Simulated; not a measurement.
# Bands of CdBr₂ along high-symmetry lines

CdBr₂, trigonal, space group R3̄m (No. 166), with a = 3.913 Å and c = 18.347 Å. The plot shows bands computed with LDA (a plane-wave cutoff of 420 eV and 9 × 9 × 9 k-points). Dots are the computed points. Zero is the top of the valence band.

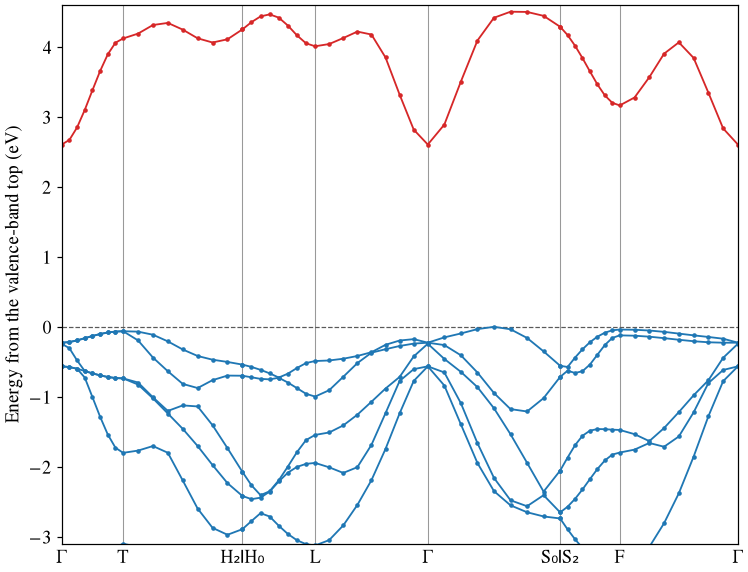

On the lines shown, the highest filled state is between S₀ and Γ (about 50 % of the way from S₀), the lowest empty one at Γ. That makes an indirect gap of 2.60 eV. Vertical transitions start at 2.83 eV, at Γ. Gaps from LDA tend to fall short of measured ones, often by a third or more. The run leaves out spin–orbit coupling, which splits some of these bands by up to a few tenths of an eV.

What the underlying runs cost (LDA, CdBr2, 3 atoms, k-mesh 9×9×9, cutoff 420 eV), all on 2 threads of Intel Xeon Platinum 8488C (Sapphire Rapids), shared host:

| run | dense mesh | wall time |
| --- | --- | --- |
| cell relaxation | – | 16 s |
| SCF, dense-mesh levels and bands, from a saved state | 15×15×15 | 10 s |
